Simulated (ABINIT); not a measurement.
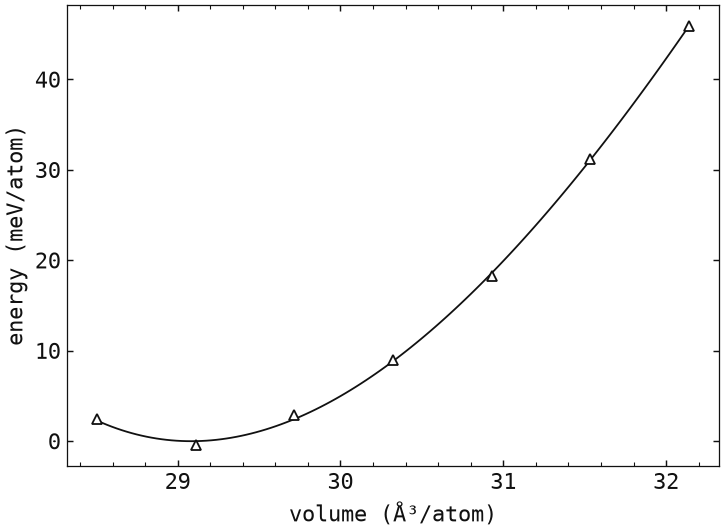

The plot gives the computed energy against volume for Pb, space group Fm-3m (No. 225).

Cell as given: a = 3.500 Å, b = 3.500 Å, c = 3.500 Å, α = 60.00°, β = 60.00°, γ = 60.00°; 1 atom.

Method: plane-wave DFT, no spin polarisation; energies at scaled volumes of the given cell, shape and fractions fixed, counted from the fit's minimum, third-order Birch-Murnaghan fit (ABINIT 10.8.3). Level: LDA.

```
         setting                      value
          k mesh                      9×9×9
     occupations                Fermi–Dirac
  smearing width                    0.05 eV
      potentials           JTH PAW LDA v2.0
     wave cutoff                   462.6 eV
program settings  ecut fine grid 925.187 eV
```

### Give the fitted equation-of-state parameters.

A third-order Birch–Murnaghan fit gives V0 = 29.08 Å³/atom, B0 = 60.1 GPa.

Note: pressures at fixed basis lie under the slope of the energies; spin-orbit coupling left out, heavy elements; the cutoff is too low for a sound stress, which is left out.

Run time: the LDA equation of state behind this needed 32 s (wall time) on one thread of Intel Xeon 6975P-C (Granite Rapids). Command: `abinit run.abi > log 2>&1`. The host was shared with other jobs, which can slow a run.
